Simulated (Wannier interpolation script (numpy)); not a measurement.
# Berry curvature of MnPt₃

MnPt₃ (space group Pm3̄m, No. 221), with a = 3.900 Å. PBE with spin–orbit coupling in Quantum ESPRESSO; Wannier functions on 4 × 4 × 4 k-points give the curvature at any point between. The map shows the x component of the Berry curvature of the filled states on the plane through Γ at right angles to y, over one repeat of the reciprocal lattice. x, y and z run along the cube edges. The majority spins point along [1 1 0]; turning them round would reverse the colours.

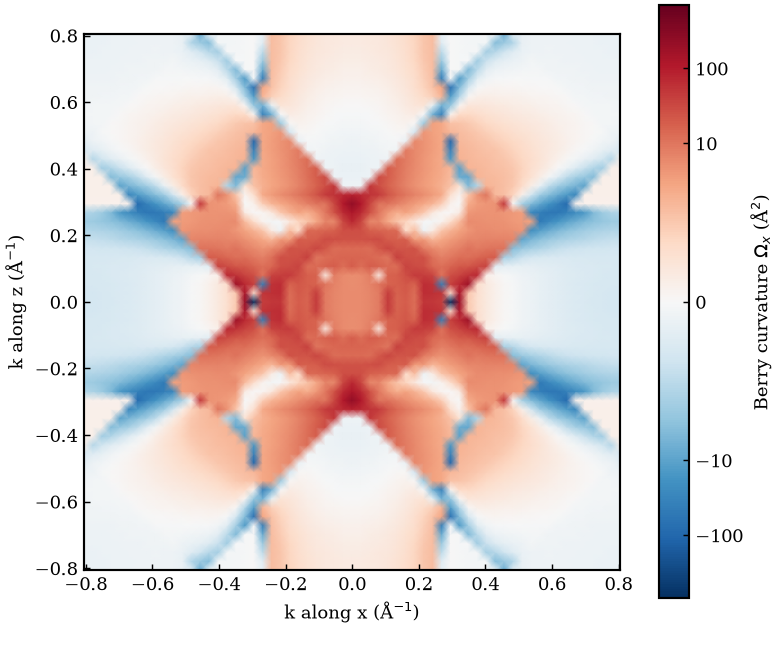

The curvature is very uneven: 4 % of the points hold half of its total size. Sampled on 61 × 61 points, the values run from −694 to 228 Å², and the colour scale is logarithmic away from zero. The points lie 0.027 Å⁻¹ apart; finer structure doesn't show, so thin lines can break up into dashes, and the extremes depend on the spacing. Large values arise where a filled and an empty band nearly touch. Sums over the zone, such as the Hall conductivity, therefore need dense meshes.

Values given without a source come from calculations.

Measured cost of this study's runs, whether or not they are used above (PBE, spin-orbit, MnPt3, 4 atoms, cutoff 1115.7 eV), on shared hosts:

| program | run | k-mesh | hardware | wall time |
| --- | --- | --- | --- | --- |
| Quantum ESPRESSO's pw.x | SCF | 6×6×6 | 8 MPI ranks of Arm Neoverse N1 | 9.4 min |
| Quantum ESPRESSO's pw.x | states at fixed density | 4×4×4 | 8 MPI ranks of Arm Neoverse N1 | 13 min |
| Wannier interpolation script | sums over meshes up to 52×52×52 | 4×4×4 | 8 threads of Arm Neoverse N1 | 4.5 min |

Each time is that of one step. Some steps read the files of earlier runs, which need not all be listed here.
